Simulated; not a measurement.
# SiO2: band edges, effective masses and transport

Aim: where do the bands of SiO2 have their extrema, how heavy are electrons and holes, and what Seebeck coefficient follows?

Calculated with an electronic-structure code; DFT PBEsol, scalar-relativistic, plane waves, PAW; PAW set soft_1.

## (1) Set-up

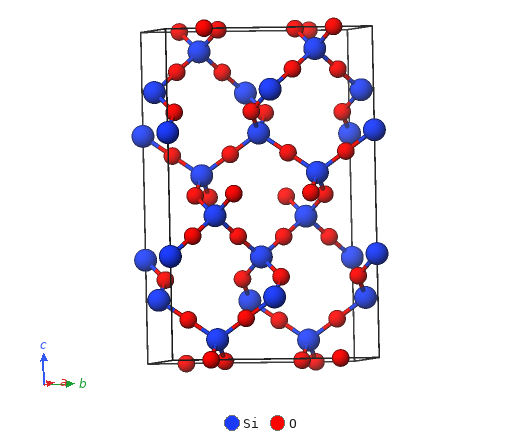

The cell as given, slightly off an axis (silicon blue, oxygen red). This picture shows the conventional cell, with its axes. Bonds to atoms that aren't drawn are left out. Some periodic images of atoms are drawn too.

As a file:

```cif
data_structure
_symmetry_space_group_name_H-M 'P 1'
_symmetry_Int_Tables_number 1
_cell_length_a 8.7438
_cell_length_b 7.7316
_cell_length_c 5.2736
_cell_angle_alpha 82.152
_cell_angle_beta 61.159
_cell_angle_gamma 36.689
_cell_volume 163.87
loop_
_atom_site_label
_atom_site_type_symbol
_atom_site_fract_x
_atom_site_fract_y
_atom_site_fract_z
_atom_site_occupancy
Si1 Si 0.56323 0.56323 0.93677 1
Si2 Si 0.31323 0.31323 0.68677 1
Si3 Si 0.68677 0.68677 0.31323 1
Si4 Si 0.93677 0.93677 0.56323 1
O5 O 0.62500 0.12500 0.62500 1
O6 O 0.62500 0.62500 0.12500 1
O7 O 0.62500 0.62500 0.62500 1
O8 O 0.12500 0.62500 0.62500 1
O9 O 0.18656 0.81344 0.18656 1
O10 O 0.81344 0.18656 0.81344 1
O11 O 0.43656 0.06344 0.43656 1
O12 O 0.06344 0.43656 0.06344 1
```

## (2) A first look on a coarse mesh

A coarse mesh with broad smearing shows cheaply whether there is a gap and how far the cell is from rest. The later settings follow from it.

input.yaml

```yaml
crystal:
  lattice:
    - [0.0, 4.71625711, 7.3627753715]
    - [2.3595806657, 0.0, 7.3627753715]
    - [2.3595806657, 4.71625711, 0.0]
  atoms:
    - { symbol: Si, position: [0.56323108, 0.56323108, 0.93676892] }
    - { symbol: Si, position: [0.31323108, 0.31323108, 0.68676892] }
    - { symbol: Si, position: [0.68676892, 0.68676892, 0.31323108] }
    - { symbol: Si, position: [0.93676892, 0.93676892, 0.56323108] }
    - { symbol: O, position: [0.625, 0.125, 0.625] }
    - { symbol: O, position: [0.625, 0.625, 0.125] }
    - { symbol: O, position: [0.625, 0.625, 0.625] }
    - { symbol: O, position: [0.125, 0.625, 0.625] }
    - { symbol: O, position: [0.1865604, 0.8134396, 0.1865604] }
    - { symbol: O, position: [0.8134396, 0.1865604, 0.8134396] }
    - { symbol: O, position: [0.4365604, 0.0634396, 0.4365604] }
    - { symbol: O, position: [0.0634396, 0.4365604, 0.0634396] }
kpoints:
  mp_grid: { grid: [4, 4, 4] }
hamiltonian:
  xc: pbesol
  pseudopotentials: { kind: paw, paw: { folder: soft_1 }, xc_functional: pbe }
scf:
  occupations: { method: gaussian, width: 0.1 }
output:
  forces: true
  stress: true
  eigenvalues: true
basis:
  ecutwfc: 600.0
```

Launch:

```bash
dft run input.yaml --threads 4 --pin off --max-ram 10240MiB --backend cpu --events-out ev --progress --plain --runs-dir out
```

Numbers of over 12 decimals in the logs are rounded to 6 here.

Output:

```text
Engine: dft, aarch64-unknown-linux-gnu
Pseudopotentials: kind: paw
Pseudopotential: Si, paw, valence charge 4, recommended cutoff 420 eV (normal), soft_1/Si.paw
Pseudopotential: O, paw, valence charge 6, recommended cutoff 420 eV (normal), soft_1/O.paw
Functional definition: PBEsol
  exchange = pbesol_x
  correlation = pbesol_c
Crystal: 12 atoms, lattice volume = 163.872 Å³
Basis set: ecut = 600 eV, 5503 PW (Γ), exchange–correlation on 144×128×90 points (8 copies of the dense FFT grid, shifted against one another)
Bands: 44, of which v1, the nominal top of the filled ones, is band 32 counted from 1 (31 counted from 0)
Symmetry: 8 space group operations
Space group: Fddd (ITA 70), of the structure as read, at distance tolerance 5.5e-5 Å
k-points: 18 of 64
Non-local potential: Si, projectors of the file, l = 0: 2, l = 1: 2, l = 2: 1
Non-local potential: O, projectors of the file, l = 0: 2, l = 1: 2, l = 2: 1
PAW form: soft (Blöchl's): semilocal exchange-correlation on the pseudo side does not see the compensation charge
PAW frozen core: Si, regenerated for the run's functional, and the local potential with it (the file was generated under x = pbe(κ = 0.804, μ = 0.219515), c = pbe(β = 0.066725))
PAW frozen core: O, regenerated for the run's functional, and the local potential with it (the file was generated under x = pbe(κ = 0.804, μ = 0.219515), c = pbe(β = 0.066725))
PAW one-centre angular grid: Si, 110 points (default); XC on 64 Gauss nodes
PAW one-centre angular grid: O, 110 points (default); XC on 64 Gauss nodes
Initial density: superposition of atomic densities (chi_scale 0.1, normalization cell, long waves kept (reshape's long-wave potential 0.01 eV rms))
Initial wavefunctions: pseudopotential atomic-orbital guess
Functional: x = pbesol(κ = 0.804, μ = 0.123457), c = pbesol(β = 0.046)
SCF iter   1: F=—  HF=-6992.598457 eV  |F-HF|=—  |Δ(HF+E_count)|=         —  Δρ=1.21e-1  dr2=2.18e1  ethr=3.10e-3  ⟨swp⟩=7.4  Hψ=4207  notcnv=0  defer=8
preconditioner: auto → Resta (q_TF=auto, 2.333 Å⁻¹)  ε∞=2.7  [insulator: Δε(μ)=7.097 eV  Ē_g=17.961 eV  σ=0.100 eV  W_gap=1.00  n_scr=30 (ndim 8)  ℏωp=23.2 eV  f_vac=0.049  D(μ)=0.00/eV (n_scr^D=0)  ε∞_Penn≈2.7]
SCF iter   2: F=—  HF=-6986.528449 eV  |F-HF|=—  |Δ(HF+E_count)|=    6.07e0  Δρ=4.14e-2  dr2=1.20e0  ethr=3.10e-3  ⟨swp⟩=4.3  Hψ=2068  notcnv=0  defer=94
SCF iter   3: F=—  HF=-6986.386150 eV  |F-HF|=—  |Δ(HF+E_count)|=   1.42e-1  Δρ=2.01e-2  dr2=3.74e-1  ethr=1.87e-3  ⟨swp⟩=2.0  Hψ=820  notcnv=0  defer=40
automatic band count: iteration 3 solves 41 bands in place of 44: the levels show a gap, and the empty bands left out lie too high to hold charge; the band table lists the bands solved (type scf.n_extra_bands for more)
SCF iter   4: F=—  HF=-6986.380403 eV  |F-HF|=—  |Δ(HF+E_count)|=   5.75e-3  Δρ=1.76e-3  dr2=4.77e-3  ethr=5.84e-4  ⟨swp⟩=3.0  Hψ=1396  notcnv=0  defer=40
SCF iter   5: F=—  HF=-6986.388313 eV  |F-HF|=—  |Δ(HF+E_count)|=   7.91e-3  Δρ=1.08e-3  dr2=1.36e-3  ethr=7.46e-6  ⟨swp⟩=2.0  Hψ=1386  notcnv=0  defer=43
SCF iter   6: F=—  HF=-6986.388306 eV  |F-HF|=—  |Δ(HF+E_count)|=   7.19e-6  Δρ=3.33e-4  dr2=1.47e-4  ethr=2.13e-6  ⟨swp⟩=2.0  Hψ=1162  notcnv=0  defer=43
SCF iter   7: F=—  HF=-6986.388390 eV  |F-HF|=—  |Δ(HF+E_count)|=   8.47e-5  Δρ=6.66e-5  dr2=5.81e-6  ethr=2.29e-7  ⟨swp⟩=2.0  Hψ=1192  notcnv=0  defer=43
SCF iter   8: F=—  HF=-6986.388375 eV  |F-HF|=—  |Δ(HF+E_count)|=   1.58e-5  Δρ=9.29e-6  dr2=1.22e-7  ethr=9.08e-9  ⟨swp⟩=2.0  Hψ=1274  notcnv=0  defer=26
automatic band count: iteration 8 solves 40 bands in place of 41: the levels show a gap, and the empty bands left out lie too high to hold charge; the band table lists the bands solved (type scf.n_extra_bands for more)
SCF iter   9: F=-6986.388375 eV  HF=-6986.388375 eV  |F-HF|=1.42e-8  |Δ(HF+E_count)|=   4.46e-7  Δρ=2.03e-6  dr2=7.60e-9  ethr=1.56e-10  ⟨swp⟩=12.7  Hψ=4117  notcnv=0
SCF 1 converged in 9 iterations: F = -6986.388375 eV  dr2 = 7.60e-9
  greatest PAW one-centre occupation: 0.860 electrons in one spin orbital (limit 2), on the O atom at site 11 (counted from 0), in its partial waves of l = 0
SCF converged after 9 iterations
Free energy (F): -6986.388375 eV
Harris-Foulkes:  -6986.388375 eV  (|F-HF|=1.42e-8)
Internal energy: -6986.388375 eV  (E = F + TS)
E sigma→0 (E₀):  -6986.388375 eV
Fermi energy:    4.551101 eV
--- Per-component energies (eV) ---
  E_band       = -331.911886
  E_kinetic    = 1552.213344
  E_local      = -4231.448808  (includes V_loc(G=0)·N_el)
  E_nonlocal   = 512.182617
  E_hartree    = 1561.975454
  E_xc         = -793.593527
  E_vxc        = -922.527385  (∫ρ·V_xc dr)
  E_paw        = -3257.469748  (= ΣΔE_a)
  E_vpaw       = -366.282189  (= ΣTr[D̂ρ^β])
  E_aug_tail   = 0.001624  (compensation charges beyond the density's cutoff)
  E_ewald      = -2330.657877
  E_core_change = 0.408546  (= ΣΔE_core)
  E_smearing   = -0.000000  (= −TS)
  E_closure    = -0.000000  (closes the sum)
  Σ components = -6986.388375   (vs F -6986.388375, Δ=0.00e0)
--- Forces (eV/Å), atoms counted from 1 ---
  atom   1  Si     0.00000000    -0.00000000    -0.09618129
  atom   2  Si    -0.00000000     0.00000000    -0.09618129
  atom   3  Si    -0.00000000     0.00000000     0.09618129
  atom   4  Si     0.00000000    -0.00000000     0.09618129
  atom   5  O      0.00000000     0.00000000    -0.00000000
  atom   6  O      0.00000000     0.00000000     0.00000000
  atom   7  O      0.00000000    -0.00000000     0.00000000
  atom   8  O      0.00000000     0.00000000    -0.00000000
  atom   9  O      0.00000000    -0.23025285     0.00000000
  atom  10  O      0.00000000     0.23025285     0.00000000
  atom  11  O      0.00000000    -0.23025285     0.00000000
  atom  12  O     -0.00000000     0.23025285    -0.00000000
  max |Σ_I F_I| component: 1.08e-19 eV/Å
--- Stress (GPa, compression-positive) ---
        2.291949       0.000000      -0.000000
        0.000000       2.862920       0.000000
       -0.000000       0.000000       2.495758
  P = ⅓ Tr σ = 2.5502 GPa (25.502 kbar)
--- Band table (eV; the first three rows and the last of 18) ---
  k-point 0: bands = [... 28 lower, 1.0619, 1.2616, 1.6612, 1.7026, 7.3996, 9.8962, 9.9649, 10.3261, ... 4 higher]
  k-point 1: bands = [... 28 lower, 0.9355, 1.2839, 1.4611, 1.5348, 8.3425, 10.3791, 10.4489, 10.6895, ... 4 higher]
  k-point 2: bands = [... 28 lower, 1.0835, 1.1282, 1.3785, 1.4374, 9.8165, 10.4251, 10.5440, 11.1214, ... 4 higher]
  k-point 17: bands = [... 28 lower, 1.0722, 1.0722, 1.5375, 1.5375, 8.5519, 8.5519, 10.4051, 10.4051, ... 4 higher]
```

It took 3.7 s on 4 threads of Arm Neoverse V2, shared host; peak memory 0.72 GiB; 13 s of CPU time.

Reading the cycles: dr2 is the Hartree energy of the density residual (eV), the measure of convergence; HF is the Harris–Foulkes estimate of the energy, which meets the free energy F at convergence.

A gap read on the k-mesh alone can miss the band edges.

Numbers from this step:

```yaml
free_energy: -6986.3884 eV
pressure: 2.550 GPa
energy_per_atom: -582.1990 eV
volume_per_atom: 13.66 Å³/atom
vbm_k: 0, 0, 0
cbm_k: 0, 0, 0
gap_on_the_ground_state_mesh: 5.697 eV
direct_gap_on_the_ground_state_mesh: 5.697 eV
```

Force by atom:

```
atom  x (eV/Å)  y (eV/Å)  z (eV/Å)   size
 Si1     0.000     0.000    -0.096  0.096
 Si2     0.000     0.000    -0.096  0.096
 Si3     0.000     0.000     0.096  0.096
 Si4     0.000     0.000     0.096  0.096
  O5     0.000     0.000     0.000  0.000
  O6     0.000     0.000     0.000  0.000
  O7     0.000     0.000     0.000  0.000
  O8     0.000     0.000     0.000  0.000
  O9     0.000    -0.230     0.000  0.230
 O10     0.000     0.230     0.000  0.230
 O11     0.000    -0.230     0.000  0.230
 O12     0.000     0.230     0.000  0.230
```

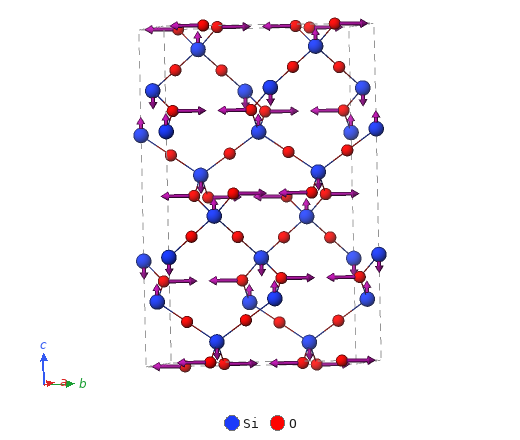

Force as arrows, the longest 0.230 eV/Å. Bonds to atoms that aren't drawn are left out. Some periodic images of atoms are drawn too.

The cell starts compressed (2.6 GPa), and the mesh shows a gap of 5.70 eV.

## (3) Relaxation

Band edges move by tens of meV for each per cent of volume, so cell and ions are relaxed before anything is read from the bands.

Edit input.yaml of step 2 so:

```diff
@@ -19,3 +19,3 @@
 kpoints:
-  mp_grid: { grid: [4, 4, 4] }
+  mp_grid: { grid: [6, 6, 6] }
 hamiltonian:
@@ -24,3 +24,3 @@
 scf:
-  occupations: { method: gaussian, width: 0.1 }
+  occupations: { method: gaussian, width: 0.02 }
 output:
@@ -31 +31,6 @@
   ecutwfc: 600.0
+relax:
+  adjacent_minimum: "off"
+  f_tol: 0.005
+  max_steps: 80
+  cell: { stress_tol: 0.05 }
```

Output:

```text
[...]
Crystal: 12 atoms, lattice volume = 163.872 Å³
Basis set: ecut = 600 eV, 5503 PW (Γ), exchange–correlation on 144×128×90 points (8 copies of the dense FFT grid, shifted against one another)
Bands: 44, of which v1, the nominal top of the filled ones, is band 32 counted from 1 (31 counted from 0)
Symmetry: 8 space group operations
[...]
k-points: 46 of 216
[...]
SCF iter   1: F=—  HF=-6992.596905 eV  |F-HF|=—  |Δ(HF+E_count)|=         —  Δρ=1.21e-1  dr2=2.19e1  ethr=3.10e-3  ⟨swp⟩=7.2  Hψ=10008  notcnv=0  defer=28
[...]
SCF iter   9: F=-6986.388424 eV  HF=-6986.388424 eV  |F-HF|=1.67e-8  |Δ(HF+E_count)|=   4.78e-7  Δρ=1.68e-6  dr2=5.91e-9  ethr=1.56e-10  ⟨swp⟩=16.0  Hψ=12864  notcnv=0
SCF 1 converged in 9 iterations: F = -6986.388424 eV  dr2 = 5.91e-9
[...]
relax step   1: F+E_penalty+E_count = -6986.38842357 eV  Δ(F+E_penalty+E_count) = +0.000e0 eV  max|allowed force component| = 2.303e-1 eV/Å  Δτ_max = 0.0000 Å  P = +2.550 GPa  Ω = 163.872 Å³  (9 SCF iters, dr2 threshold 1.00e-7 eV, accepted)
Crystal: 12 atoms, lattice volume = 164.896 Å³
Basis set: ecut = 600 eV, 5507 PW (Γ), exchange–correlation on 144×128×90 points (8 copies of the dense FFT grid, shifted against one another)
[...]
iter 1 solved again at ethr=6.08e-6 eV; its pass at ethr=3.10e-3 eV (dr2=3.89e-3 eV) is discarded
[...]
SCF iter   5: F=-6986.401521 eV  HF=-6986.401521 eV  |F-HF|=1.35e-7  |Δ(HF+E_count)|=   3.91e-6  Δρ=1.08e-5  dr2=1.65e-7  ethr=1.87e-9  ⟨swp⟩=9.6  Hψ=11111  notcnv=0
SCF 2 converged in 5 iterations: F = -6986.401521 eV  dr2 = 1.65e-7
relax step   2: F+E_penalty+E_count = -6986.40152145 eV  Δ(F+E_penalty+E_count) = -1.310e-2 eV  max|allowed force component| = 1.473e-1 eV/Å  Δτ_max = 0.0006 Å  P = +1.359 GPa  Ω = 164.896 Å³  energy of the carried Pulay correction = -1.365e-4 eV  (5 SCF iters, dr2 threshold 1.20e-6 eV, accepted)
Crystal: 12 atoms, lattice volume = 166.035 Å³
Basis set: ecut = 600 eV, 5559 PW (Γ), exchange–correlation on 144×128×90 points (8 copies of the dense FFT grid, shifted against one another)
[...]
SCF iter   5: F=-6986.407220 eV  HF=-6986.407220 eV  |F-HF|=3.49e-7  |Δ(HF+E_count)|=   5.64e-6  Δρ=7.30e-6  dr2=1.07e-7  ethr=1.87e-9  ⟨swp⟩=10.2  Hψ=11462  notcnv=0
SCF 3 converged in 5 iterations: F = -6986.407220 eV  dr2 = 1.07e-7
relax step   3: F+E_penalty+E_count = -6986.40722021 eV  Δ(F+E_penalty+E_count) = -5.699e-3 eV  max|allowed force component| = 4.145e-2 eV/Å  Δτ_max = 0.0022 Å  P = +0.003 GPa  Ω = 166.035 Å³  energy of the carried Pulay correction = -2.874e-4 eV  (5 SCF iters, dr2 threshold 1.20e-6 eV, accepted)
[...]
relax step   4: F+E_penalty+E_count = -6986.40779641 eV  Δ(F+E_penalty+E_count) = -5.762e-4 eV  max|allowed force component| = 6.191e-3 eV/Å  Δτ_max = 0.0054 Å  P = +0.002 GPa  Ω = 165.785 Å³  energy of the carried Pulay correction = -2.543e-4 eV  (5 SCF iters, dr2 threshold 1.07e-7 eV, accepted)
[...]
relax step   5: F+E_penalty+E_count = -6986.40779803 eV  Δ(F+E_penalty+E_count) = -1.628e-6 eV  max|allowed force component| = 4.979e-3 eV/Å  Δτ_max = 0.0001 Å  P = -0.002 GPa  Ω = 165.785 Å³  energy of the carried Pulay correction = -2.543e-4 eV  (4 SCF iters, dr2 threshold 2.40e-9 eV, accepted)
[...]
SCF iter   1: F=—  HF=-6986.408032 eV  |F-HF|=—  |Δ(HF+E_count)|=         —  Δρ=3.01e-5  dr2=3.97e-8  ethr=5.26e-7  ⟨swp⟩=4.3  Hψ=17409  notcnv=0
eigensolver tolerance schedule: the retry pair's looser diagonalisation over-reported the residual by 8483.96 of it (diagonalisation noise at an unbounded share of the residual, at the tolerance the schedule requests for it); recorded, not acted on — ethr = c·dr2/N_el stays at c = 1.0e-1
SCF iter   2: F=—  HF=-6986.408040 eV  |F-HF|=—  |Δ(HF+E_count)|=   7.46e-6  Δρ=1.51e-5  dr2=1.10e-8  ethr=6.20e-11  ⟨swp⟩=4.0  Hψ=5283  notcnv=0
[...]
SCF iter   4: F=-6986.408054 eV  HF=-6986.408054 eV  |F-HF|=7.65e-10  |Δ(HF+E_count)|=   5.69e-8  Δρ=2.43e-7  dr2=8.03e-11  ethr=1.00e-12  ⟨swp⟩=6.0  Hψ=10079  notcnv=0
SCF 6 converged in 4 iterations: F = -6986.408054 eV  dr2 = 8.03e-11
relax step   6: F+E_penalty+E_count = -6986.40805389 eV  Δ(F+E_penalty+E_count) = -2.559e-4 eV  max|allowed force component| = 4.970e-3 eV/Å  Δτ_max = 0.0000 Å  P = -0.002 GPa  Ω = 165.785 Å³  stress off target by 8.74e-3 GPa  SCF on the basis re-selected at this cell (its energy is not comparable with the rows above)  (4 SCF iters)
basis re-selected at this cell: Δ(F+E_penalty+E_count) = -2.559e-4 eV, ΔP = +0.000 GPa vs the last step (what re-selecting the basis moved, of the pressure what is left beyond the Pulay correction that the steps carried, after the strain that the cell walked since its last selection, with what the two solves' SCF thresholds leave and, on support functions, any second-order correction that the steps lacked; it is no m [...]
SCF converged after 4 iterations
Free energy (F): -6986.408054 eV
[...]
Internal energy: -6986.408054 eV  (E = F + TS)
E sigma→0 (E₀):  -6986.408054 eV
Fermi energy:    4.405291 eV
[...]
--- Forces (eV/Å), atoms counted from 1 ---
  atom   1  Si    -0.00000000     0.00000000    -0.00496974
  atom   2  Si     0.00000000    -0.00000000    -0.00496974
  atom   3  Si     0.00000000    -0.00000000     0.00496974
  atom   4  Si    -0.00000000     0.00000000     0.00496974
  atom   5  O      0.00000000    -0.00000000    -0.00000000
  atom   6  O      0.00000000    -0.00000000     0.00000000
  atom   7  O     -0.00000000     0.00000000    -0.00000000
  atom   8  O      0.00000000    -0.00000000    -0.00000000
  atom   9  O      0.00000000     0.00128408     0.00000000
  atom  10  O     -0.00000000    -0.00128408     0.00000000
  atom  11  O      0.00000000     0.00128408    -0.00000000
  atom  12  O      0.00000000    -0.00128408    -0.00000000
  max |Σ_I F_I| component: 1.08e-19 eV/Å
--- Stress (GPa, compression-positive) ---
       -0.008740       0.000000      -0.000000
        0.000000       0.007471      -0.000000
       -0.000000      -0.000000      -0.003365
  P = ⅓ Tr σ = -0.0015 GPa (-0.015 kbar)
--- Band table (eV; the first three rows and the last of 46) ---
  k-point 0: bands = [... 28 lower, 0.9921, 1.1614, 1.5614, 1.5932, 7.2174, 9.7523, 9.7998, 10.1531, ... 8 higher]
  k-point 1: bands = [... 28 lower, 0.9162, 1.1750, 1.4448, 1.5142, 7.6714, 9.9921, 10.0988, 10.2104, ... 8 higher]
  k-point 2: bands = [... 28 lower, 0.8864, 1.1980, 1.3124, 1.3434, 8.7284, 10.2807, 10.5350, 10.7378, ... 8 higher]
  k-point 45: bands = [... 28 lower, 0.9777, 0.9777, 1.4403, 1.4403, 8.3696, 8.3696, 10.2343, 10.2343, ... 8 higher]
--- Relaxed structure (5 steps of the walk, 5 accepted, 1 SCFs on fresh bases) ---
  F+E_penalty+E_count = -6986.40805389 eV   max|allowed force component| = 4.970e-3 eV/Å   (the final SCF, on the basis selected at the relaxed cell)
  cell:  # Å, volume = 165.7846 Å³
    - [-2.6530724716350526e-18, 4.740492, 7.390832]
    - [2.365906, 0, 7.390832]
    - [2.365906, 4.740492, -8.502416810110529e-19]
  atoms:
    - { symbol: Si, position: [0.563103, 0.563103, 0.936897] }
    - { symbol: Si, position: [0.313103, 0.313103, 0.686897] }
    - { symbol: Si, position: [0.686897, 0.686897, 0.313103] }
    - { symbol: Si, position: [0.936897, 0.936897, 0.563103] }
    - { symbol: O, position: [0.625000, 0.125000, 0.625] }
    - { symbol: O, position: [0.625000, 0.625, 0.125000] }
    - { symbol: O, position: [0.625000, 0.625000, 0.625000] }
    - { symbol: O, position: [0.125, 0.625000, 0.625000] }
    - { symbol: O, position: [0.185675, 0.814325, 0.185675] }
    - { symbol: O, position: [0.814325, 0.185675, 0.814325] }
    - { symbol: O, position: [0.435675, 0.064325, 0.435675] }
    - { symbol: O, position: [0.064325, 0.435675, 0.064325] }
```

It took 43 s on 4 threads; peak memory 0.94 GiB; 2.8 min of CPU time.

Relaxation path:

```
step  energy less that of the first step (eV)  largest force component (eV/Å)  pressure (GPa)  volume (Å³)
   1                                   0.0000                          0.2303            2.55       163.87
   2                                  -0.0131                          0.1473            1.36       164.90
   3                                  -0.0188                          0.0414            0.00       166.04
   4                                  -0.0194                          0.0062            0.00       165.78
   5                                  -0.0194                          0.0050            0.00       165.78
  6*                                  -0.0196                          0.0050            0.00       165.78
```

Relaxation steps marked * repeat the geometry before them on a plane-wave basis chosen anew for their cell, so energy and pressure can jump there.

Forces are held to the 8 operations that the run works with; a distortion that breaks them can't arise in this run.

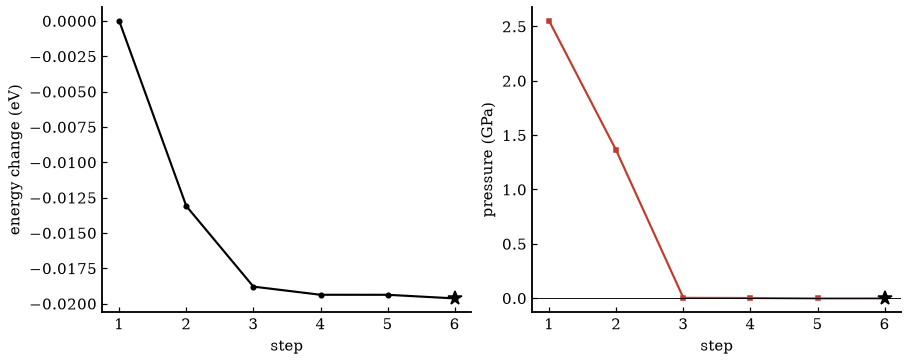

Energy and pressure along the relaxation. Stars mark steps on a basis chosen anew.

```
conventional cell, symmetrised  before   after  change
                         a (Å)   4.719   4.732  +0.3 %
                         b (Å)   9.433   9.481  +0.5 %
                         c (Å)  14.726  14.782  +0.4 %
              volume (Å³/atom)   13.66   13.82  +1.2 %
```

Final coordinates:

```cif
data_structure
_symmetry_space_group_name_H-M 'P 1'
_symmetry_Int_Tables_number 1
_cell_length_a 8.7805
_cell_length_b 7.7603
_cell_length_c 5.2981
_cell_angle_alpha 82.175
_cell_angle_beta 61.114
_cell_angle_gamma 36.711
_cell_volume 165.78
loop_
_atom_site_label
_atom_site_type_symbol
_atom_site_fract_x
_atom_site_fract_y
_atom_site_fract_z
_atom_site_occupancy
Si1 Si 0.56310 0.56310 0.93690 1
Si2 Si 0.31310 0.31310 0.68690 1
Si3 Si 0.68690 0.68690 0.31310 1
Si4 Si 0.93690 0.93690 0.56310 1
O5 O 0.62500 0.12500 0.62500 1
O6 O 0.62500 0.62500 0.12500 1
O7 O 0.62500 0.62500 0.62500 1
O8 O 0.12500 0.62500 0.62500 1
O9 O 0.18568 0.81432 0.18568 1
O10 O 0.81432 0.18568 0.81432 1
O11 O 0.43568 0.06432 0.43568 1
O12 O 0.06432 0.43568 0.06432 1
```

This step gave:

| Property | Result |
| --- | --- |
| free energy | -6986.4081 eV |
| pressure | -0.001545 GPa |
| energy per atom | -582.2007 eV |
| volume per atom | 13.82 Å³/atom |
| gap on the ground-state mesh | 5.624 eV |
| direct gap on the ground-state mesh | 5.624 eV |

The relaxation ends with a largest force component of 0.0050 eV/Å and a pressure of 0.00 GPa.

(Continued in part 2 of 4.)

[Launcher and loader lines and one remark on files are left out of these logs.]

[Logs are printed without paths, hosts, clocks, repeated set-up lines and the standing remarks that a program may print on its own settings, such as how far it seeks lower states.]

[Hosts, paths, dates, database ids (printed as entryN), source tags and the programs' standing remarks are cut or masked in the printed files.]
